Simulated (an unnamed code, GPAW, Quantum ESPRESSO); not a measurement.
# The (100) face of zinc-blende GaAs (slab Ga8As7): surface electronic structure, part 4 of 8

Wanted: the bands by layer, the work function or ionisation potential, and valence spectra of the (100) face of zinc-blende GaAs (slab Ga8As7).

unnamed code, Quantum ESPRESSO 7.5 and GPAW 26.7.0; DFT, PBE, plane-wave PAW, default files, scalar-relativistic (the session's first sound run).

So far, work function, upper face (eV): step 3 (relaxing the atoms) 4.71; step 4 (bands by layer) 4.72.

### 6. Quantum ESPRESSO: self-consistent run

This step: DFT, PBE, plane waves, ultrasoft GBRV pseudopotentials, scalar-relativistic (Quantum ESPRESSO 7.5).

The main run's cell is run in Quantum ESPRESSO, with other potentials, to see which digits hang on the program.

scf.in

```
&control
  calculation = 'scf'
  prefix = 'pes'
  outdir = './tmp'
  pseudo_dir = './pp'
  tprnfor = .true.
/
&system
  ibrav = 0
  nat = 15
  ntyp = 2
  ecutwfc = 40.0
  ecutrho = 200.0
  occupations = 'smearing'
  nbnd = 114
  smearing = 'fd'
  degauss = 0.00367
/
&electrons
  conv_thr = 9e-08
  mixing_beta = 0.3
  electron_maxstep = 120
  mixing_mode = 'local-TF'
/
ATOMIC_SPECIES
Ga 69.7230 ga_pbe_v1.4.uspp.F.UPF
As 74.9216 as_pbe_v1.uspp.F.UPF
CELL_PARAMETERS angstrom
 3.997769609 0.000000000 0.000000000
 -3.997769609 3.997769609 0.000000000
 0.000000000 0.000000000 32.787950000
ATOMIC_POSITIONS crystal
Ga 1.000000000 1.000000000 0.813440269
As 0.500000000 1.000000000 0.764165121
Ga 1.000000000 0.500000000 0.719898480
As 0.500000000 0.500000000 0.675268257
Ga 1.000000000 1.000000000 0.630929992
As 0.500000000 1.000000000 0.586216125
Ga 1.000000000 0.500000000 0.543108063
As 0.500000000 0.500000000 0.500000000
Ga 1.000000000 1.000000000 0.456891937
As 0.500000000 1.000000000 0.413783875
Ga 1.000000000 0.500000000 0.369070008
As 0.500000000 0.500000000 0.324731743
Ga 1.000000000 1.000000000 0.280101520
As 0.500000000 1.000000000 0.235834879
Ga 1.000000000 0.500000000 0.186559731
K_POINTS automatic
14 14 1 0 0 0
```

Command:

```sh
$ OMP_NUM_THREADS=1 mpirun -n 4 pw.x -nk 4 -in scf.in > scf.out
```

The program printed:

```text
Program PWSCF v.7.5 starts

     This program is part of the open-source Quantum ESPRESSO suite
     for quantum simulation of materials; please cite
         "P. Giannozzi et al., J. Phys.:Condens. Matter 21 395502 (2009);
         "P. Giannozzi et al., J. Phys.:Condens. Matter 29 465901 (2017);
         "P. Giannozzi et al., J. Chem. Phys. 152 154105 (2020);
          URL
     in publications or presentations arising from this work. More details at

     Parallel version (MPI & OpenMP), running on       4 processor cores
     Number of MPI processes:                 4
     Threads/MPI process:                     1

     MPI processes distributed on     1 nodes
     153729 MiB available memory on the printing compute node when the environment starts

     Current dimensions of program PWSCF are:
     Max number of different atomic species (ntypx) = 10
     Max number of k-points (npk) =  40000
     Max angular momentum in pseudopotentials (lmaxx) =  4
     Message from routine setup:
     using ibrav=0 with symmetry is DISCOURAGED, use correct ibrav instead

     K-points division:     npool     =       4
     Subspace diagonalization in iterative solution of the eigenvalue problem:
     a serial algorithm will be used

     G-vector sticks info
     --------------------
     sticks:   dense  smooth     PW     G-vecs:    dense   smooth      PW
     Sum         901     725    221               168491   120813   19805

     Using Slab Decomposition

     bravais-lattice index     =            0
     lattice parameter (alat)  =       7.5547  a.u.
     unit-cell volume          =    3536.2779 (a.u.)^3
     number of atoms/cell      =           15
     number of atomic types    =            2
     number of electrons       =       187.00
     number of Kohn-Sham states=          114
     kinetic-energy cutoff     =      40.0000  Ry
     charge density cutoff     =     200.0000  Ry
     scf convergence threshold =      9.0E-08
     mixing beta               =       0.3000
     number of iterations used =            8  local-TF  mixing
     Exchange-correlation= SLA  PW   PBE  PBE
                           (   1   4   3   4   0   0   0)

     celldm(1)=   7.554690  celldm(2)=   0.000000  celldm(3)=   0.000000
     celldm(4)=   0.000000  celldm(5)=   0.000000  celldm(6)=   0.000000

     crystal axes: (cart. coord. in units of alat)
               a(1) = (   1.000000   0.000000   0.000000 )
               a(2) = (  -1.000000   1.000000   0.000000 )
               a(3) = (   0.000000   0.000000   8.201561 )

     reciprocal axes: (cart. coord. in units 2 pi/alat)
               b(1) = (  1.000000  1.000000 -0.000000 )
               b(2) = (  0.000000  1.000000  0.000000 )
               b(3) = (  0.000000 -0.000000  0.121928 )

     PseudoPot. # 1 for Ga read from file:
     ./pp/ga_pbe_v1.4.uspp.F.UPF
     Pseudo is Ultrasoft + core correction, Zval = 19.0
     Generated by new atomic code, or converted to UPF format
     Using radial grid of  871 points,  6 beta functions with:
                l(1) =   0
                l(2) =   0
                l(3) =   1
                l(4) =   1
                l(5) =   2
                l(6) =   2
     Q(r) pseudized with  8 coefficients,  rinner =    1.250   1.250   1.250
                                                       1.250   1.250

     PseudoPot. # 2 for As read from file:
     ./pp/as_pbe_v1.uspp.F.UPF
     Pseudo is Ultrasoft + core correction, Zval =  5.0
     Generated by new atomic code, or converted to UPF format
     Using radial grid of  875 points,  6 beta functions with:
                l(1) =   0
                l(2) =   0
                l(3) =   1
                l(4) =   1
                l(5) =   2
                l(6) =   2
     Q(r) pseudized with  8 coefficients,  rinner =    1.300   1.300   1.300
                                                       1.300   1.300

     atomic species   valence    mass     pseudopotential
     Ga               19.00    69.72300     Ga( 1.00)
     As                5.00    74.92160     As( 1.00)

      8 Sym. Ops. (no inversion) found ( 4 have fractional translation)

   Cartesian axes

     site n.     atom                  positions (alat units)
         1        Ga     tau(   1) = (   0.0000000   1.0000000   6.6714797  )
         2        As     tau(   2) = (  -0.5000000   1.0000000   6.2673466  )
         3        Ga     tau(   3) = (   0.5000000   0.5000000   5.9042911  )
         4        As     tau(   4) = (   0.0000000   0.5000000   5.5382536  )
         5        Ga     tau(   5) = (   0.0000000   1.0000000   5.1746106  )
         6        As     tau(   6) = (  -0.5000000   1.0000000   4.8078871  )
         7        Ga     tau(   7) = (   0.5000000   0.5000000   4.4543337  )
         8        As     tau(   8) = (   0.0000000   0.5000000   4.1007803  )
         9        Ga     tau(   9) = (   0.0000000   1.0000000   3.7472269  )
        10        As     tau(  10) = (  -0.5000000   1.0000000   3.3936736  )
        11        Ga     tau(  11) = (   0.5000000   0.5000000   3.0269501  )
        12        As     tau(  12) = (   0.0000000   0.5000000   2.6633071  )
        13        Ga     tau(  13) = (   0.0000000   1.0000000   2.2972696  )
        14        As     tau(  14) = (  -0.5000000   1.0000000   1.9342141  )
        15        Ga     tau(  15) = (   0.5000000   0.5000000   1.5300810  )

     number of k points=    36  Fermi-Dirac smearing, width (Ry)=  0.0037
                       cart. coord. in units 2pi/alat
        k(    1) = (   0.0000000   0.0000000   0.0000000), wk =   0.0102041
        k(    2) = (   0.0000000   0.0714286   0.0000000), wk =   0.0408163
        k(    3) = (   0.0000000   0.1428571   0.0000000), wk =   0.0408163
        k(    4) = (   0.0000000   0.2142857   0.0000000), wk =   0.0408163
        k(    5) = (   0.0000000   0.2857143   0.0000000), wk =   0.0408163
        k(    6) = (   0.0000000   0.3571429   0.0000000), wk =   0.0408163
        k(    7) = (   0.0000000   0.4285714   0.0000000), wk =   0.0408163
        k(    8) = (   0.0000000  -0.5000000   0.0000000), wk =   0.0204082
        k(    9) = (   0.0714286   0.0714286   0.0000000), wk =   0.0408163
        k(   10) = (   0.0714286   0.1428571   0.0000000), wk =   0.0816327
        k(   11) = (   0.0714286   0.2142857   0.0000000), wk =   0.0816327
        k(   12) = (   0.0714286   0.2857143   0.0000000), wk =   0.0816327
        k(   13) = (   0.0714286   0.3571429   0.0000000), wk =   0.0816327
        k(   14) = (   0.0714286   0.4285714   0.0000000), wk =   0.0816327
[...]
iteration # 18     ecut=    40.00 Ry     beta= 0.30
     Davidson diagonalization with overlap
     ethr =  2.15E-09,  avg # of iterations =  3.5

     negative rho (up, down):  3.310E-04 0.000E+00

     total energy              =   -3604.78993121 Ry
     estimated scf accuracy    <       0.00000048 Ry

     iteration # 19     ecut=    40.00 Ry     beta= 0.30
     Davidson diagonalization with overlap
     ethr =  2.58E-10,  avg # of iterations =  4.0

     negative rho (up, down):  3.314E-04 0.000E+00

     total energy              =   -3604.78993094 Ry
     estimated scf accuracy    <       0.00000011 Ry

     iteration # 20     ecut=    40.00 Ry     beta= 0.30
     Davidson diagonalization with overlap
     ethr =  6.00E-11,  avg # of iterations =  2.6

     negative rho (up, down):  2.666E-04 0.000E+00

     End of self-consistent calculation

          k = 0.0000 0.0000 0.0000 ( 15093 PWs)   bands (ev):

   -91.2402 -91.2402 -91.2402 -91.2401 -91.2400 -91.2400 -91.1727 -91.1726
   -91.1708 -91.1708 -91.1660 -91.1659 -91.1235 -91.1231 -91.1223 -91.1220
   -91.1193 -91.1190 -90.9860 -90.9852 -90.8727 -90.8719 -90.8706 -90.8698
   -11.7647 -11.7141 -11.6592 -11.6592 -11.6483 -11.6420 -11.6346 -11.6346
   -11.6093 -11.5962 -11.5866 -11.5799 -11.5791 -11.5784 -11.5650 -11.5650
   -11.5643 -11.5642 -11.5234 -11.5233 -11.5151 -11.5148 -11.5142 -11.5139
   -11.5105 -11.5104 -11.4780 -11.4777 -11.4548 -11.4545 -11.3392 -11.3384
   -11.2657 -11.2649 -11.2610 -11.2602 -11.2145 -11.2137 -11.1923 -11.1915
    -9.4942  -9.1537  -8.8469  -8.4273  -7.9535  -7.5308  -7.2363  -3.5552
    -3.1108  -2.4863  -1.6941  -0.7608   0.2711   0.5769   0.5769   0.9432
     0.9432   1.2673   1.2673   1.3262   1.7141   1.7141   2.2330   2.2330
     2.4709   2.6940   2.6940   3.0366   3.0367   3.2945   4.4537   4.6361
     4.7353   5.0668   5.0898   5.1453   5.4508   5.5482   5.7418   5.8822
     6.0000   6.1160   6.3560   6.6747   6.7619   6.7622   7.1875   7.1876
     7.5739   7.8543

          k = 0.0000 0.0714 0.0000 ( 15151 PWs)   bands (ev):

   -91.2403 -91.2403 -91.2402 -91.2402 -91.2401 -91.2400 -91.1727 -91.1727
   -91.1709 -91.1709 -91.1661 -91.1660 -91.1235 -91.1232 -91.1224 -91.1221
[...]
7.6233   7.7862

          k = 0.0000 0.1429 0.0000 ( 15163 PWs)   bands (ev):

[...]
7.7840   7.8507

          k = 0.0000 0.2143 0.0000 ( 15145 PWs)   bands (ev):

[...]
8.0595   8.1472

          k = 0.0000 0.2857 0.0000 ( 15133 PWs)   bands (ev):

[...]
8.2374   8.4857

          k = 0.0000 0.3571 0.0000 ( 15113 PWs)   bands (ev):

[...]
8.4313   8.4686

          k = 0.0000 0.4286 0.0000 ( 15130 PWs)   bands (ev):

[...]
8.2433   8.5663

          k = 0.0000-0.5000 0.0000 ( 15140 PWs)   bands (ev):

[...]
8.2654   8.4369

          k = 0.0714 0.0714 0.0000 ( 15145 PWs)   bands (ev):

[...]
7.6658   7.7945

          k = 0.0714 0.1429 0.0000 ( 15128 PWs)   bands (ev):

[...]
7.8234   7.8407

          k = 0.0714 0.2143 0.0000 ( 15146 PWs)   bands (ev):

[...]
8.0936   8.2187

          k = 0.0714 0.2857 0.0000 ( 15141 PWs)   bands (ev):

[...]
8.2887   8.5253

          k = 0.0714 0.3571 0.0000 ( 15120 PWs)   bands (ev):

[...]
8.4353   8.5026

          k = 0.0714 0.4286 0.0000 ( 15121 PWs)   bands (ev):

[...]
8.3206   8.5256

          k = 0.0714 0.5000 0.0000 ( 15130 PWs)   bands (ev):

[...]
k = 0.1429 0.1429 0.0000 ( 15157 PWs)   bands (ev):

[...]
k = 0.1429 0.2143 0.0000 ( 15151 PWs)   bands (ev):

[...]
k = 0.2857 0.3571 0.0000 ( 15063 PWs)   bands (ev):

[...]
k = 0.2857 0.4286 0.0000 ( 15078 PWs)   bands (ev):

[...]
8.9170   9.1725

          k = 0.2857 0.5000 0.0000 ( 15052 PWs)   bands (ev):

[...]
8.9090   9.2464

          k = 0.3571 0.3571 0.0000 ( 15099 PWs)   bands (ev):

[...]
8.9150   9.2934

          k = 0.3571 0.4286 0.0000 ( 15055 PWs)   bands (ev):

[...]
8.9257   9.2592

          k = 0.3571 0.5000 0.0000 ( 15068 PWs)   bands (ev):

[...]
8.7845   9.3282

          k = 0.4286 0.4286 0.0000 ( 15070 PWs)   bands (ev):

[...]
8.9107   9.3366

          k = 0.4286 0.5000 0.0000 ( 15066 PWs)   bands (ev):

[...]
8.7850   9.1706

          k =-0.5000-0.5000 0.0000 ( 15068 PWs)   bands (ev):

[...]
-11.4879 -11.4876 -11.4740 -11.4737 -11.4632 -11.4628 -11.2978 -11.2970
   -11.2798 -11.2790 -11.2655 -11.2647 -11.2503 -11.2495 -11.1714 -11.1705
    -7.1457  -7.0781  -7.0479  -6.9777  -6.9757  -6.6581  -6.6575  -3.6767
    -3.6767  -3.4451  -3.4451  -3.3570  -3.3566  -2.0816  -2.0809  -0.2678
    -0.2678  -0.1134  -0.0974   0.0907   0.0908   0.1848   0.1949   0.3304
     0.3305   0.3492   0.5451   0.5919   2.8763   2.8769   3.6947   3.7184
     4.7960   5.0048   5.0048   5.0057   5.4656   5.7037   5.7038   5.9649
     6.3595   6.7445   6.7445   7.2432   7.5291   8.2281   8.3808   8.4098
     8.4100   9.1395

     the Fermi energy is     3.1462 ev

!    total energy              =   -3604.78993055 Ry
     estimated scf accuracy    <       0.00000005 Ry
     smearing contrib. (-TS)   =      -0.00458307 Ry
     internal energy E=F+TS    =   -3604.78534748 Ry

     The total energy is F=E-TS. E is the sum of the following terms:
     one-electron contribution =  -11004.56612937 Ry
     hartree contribution      =    5535.22873247 Ry
     xc contribution           =    -609.08428965 Ry
     ewald contribution        =    2473.63633907 Ry

     convergence has been achieved in  20 iterations

     negative rho (up, down):  2.666E-04 0.000E+00

     Forces acting on atoms (cartesian axes, Ry/au):

     atom    1 type  1   force =     0.00000000    0.00000000    0.00100540
     atom    2 type  2   force =     0.00000000    0.00000000   -0.00023894
     atom    3 type  1   force =     0.00000000   -0.00000000    0.00074742
     atom    4 type  2   force =     0.00000000    0.00000000   -0.00029878
     atom    5 type  1   force =     0.00000000    0.00000000    0.00011585
     atom    6 type  2   force =     0.00000000    0.00000000    0.01160545
     atom    7 type  1   force =     0.00000000    0.00000000    0.00162558
     atom    8 type  2   force =     0.00000000    0.00000000    0.00000000
     atom    9 type  1   force =     0.00000000    0.00000000   -0.00162558
     atom   10 type  2   force =     0.00000000    0.00000000   -0.01160545
     atom   11 type  1   force =     0.00000000    0.00000000   -0.00011585
     atom   12 type  2   force =     0.00000000    0.00000000    0.00029878
     atom   13 type  1   force =     0.00000000   -0.00000000   -0.00074742
     atom   14 type  2   force =     0.00000000    0.00000000    0.00023894
     atom   15 type  1   force =     0.00000000    0.00000000   -0.00100540

     Total force =     0.016677     Total SCF correction =     0.000905

     XML data file, charge density, pseudopotentials, collected wavefunctions

     Called by init_run:

     Called by electrons:

     Called by c_bands:

     Called by *egterg:

     Called by h_psi:

     General routines

     Parallel routines

=------------------------------------------------------------------------------=
   JOB DONE.
=------------------------------------------------------------------------------=
```

Numbers from this step:

| Quantity | Value |
| --- | --- |
| free energy | -49045.6656 eV |
| Fermi energy | 3.146 eV |

### 7. Quantum ESPRESSO: planar potential

pp.x writes the bare plus Hartree potential and average.x takes its planar mean, whose flat part in the vacuum is the vacuum level.

pp.in

```
&inputpp
  prefix = 'pes'
  outdir = './tmp'
  filplot = 'v.dat'
  plot_num = 11
/
```

average.in

```
1
v.dat
1.0
400
3
3.779
```

Command:

```sh
$ OMP_NUM_THREADS=1 pp.x -in pp.in > pp.out
$ OMP_NUM_THREADS=1 average.x < average.in > average.out
```

The program printed:

```text
[banner, memory and clock lines left out]
Program POST-PROC v.7.5 starts

          URL

     ./tmp/pes.save/

     IMPORTANT: XC functional enforced from input :
     Exchange-correlation= PBE
                           (   1   4   3   4   0   0   0)
     Any further DFT definition will be discarded
     Please, verify this is what you really want

     G-vector sticks info

     negative rho (up, down):  2.666E-04 0.000E+00

     Calling punch_plot, plot_num =  11
     Writing data to file  v.dat
     Message from routine chdens:
     namelist plot not found or invalid, exiting
```

This step gave:

| Property | Result |
| --- | --- |
| work function, upper face | 4.713 eV |
| work function, lower face | 4.713 eV |

The planar mean, electrostatic potential oscillates, so the rows of the table below give means over windows of 2.95 Å about each position, cut where the curve ends. Its maxima inside the range that stand out by 2 % of the span (Å: eV): 7.7: 19.5, 10.7: 19.2, 13.6: 18.9, 16.4: 19.0, 19.2: 18.9, 22.1: 19.2, 25.1: 19.5. Its minima: 6.1: -4.84, 9.2: -4.84, 12.1: -5.01, 15.0: -5.16, 17.8: -5.16, 20.7: -5.01, 23.6: -4.84, 26.6: -4.84.

From the Fermi level. Table of planar mean, electrostatic potential by z; means over each step:

| z (Å) | planar mean, electrostatic potential (eV) |
| --- | --- |
| 1.48 | 4.71 |
| 4.43 | 3.07 |
| 7.38 | 2.80 |
| 10.33 | 2.36 |
| 13.28 | 2.15 |
| 16.23 | 1.93 |
| 19.18 | 2.12 |
| 22.13 | 2.33 |
| 25.08 | 2.82 |
| 28.03 | 2.00 |
| 30.98 | 4.71 |

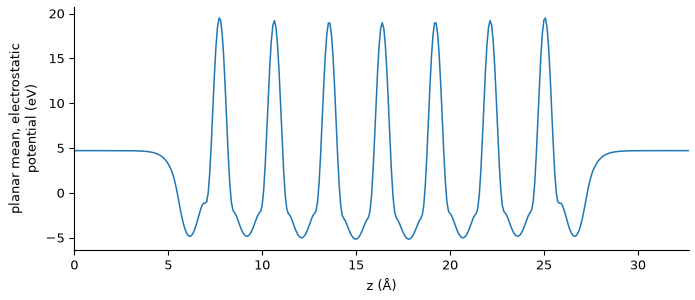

Planar mean, electrostatic potential, plotted against z.

(Continued in part 5 of 8.)

[Logs are printed without paths, hosts, clocks, repeated set-up lines and the standing remarks that a program may print on its own settings, such as how far it seeks lower states.]

[Hosts, paths, dates, database ids (printed as entryN), source tags and the programs' standing remarks are cut or masked in the printed files.]

[Maps of the electrostatic potential energy from the unnamed code leave out the sawtooth potential of an applied field or a dipole correction, so their vacuum need not be flat; work functions include it.]
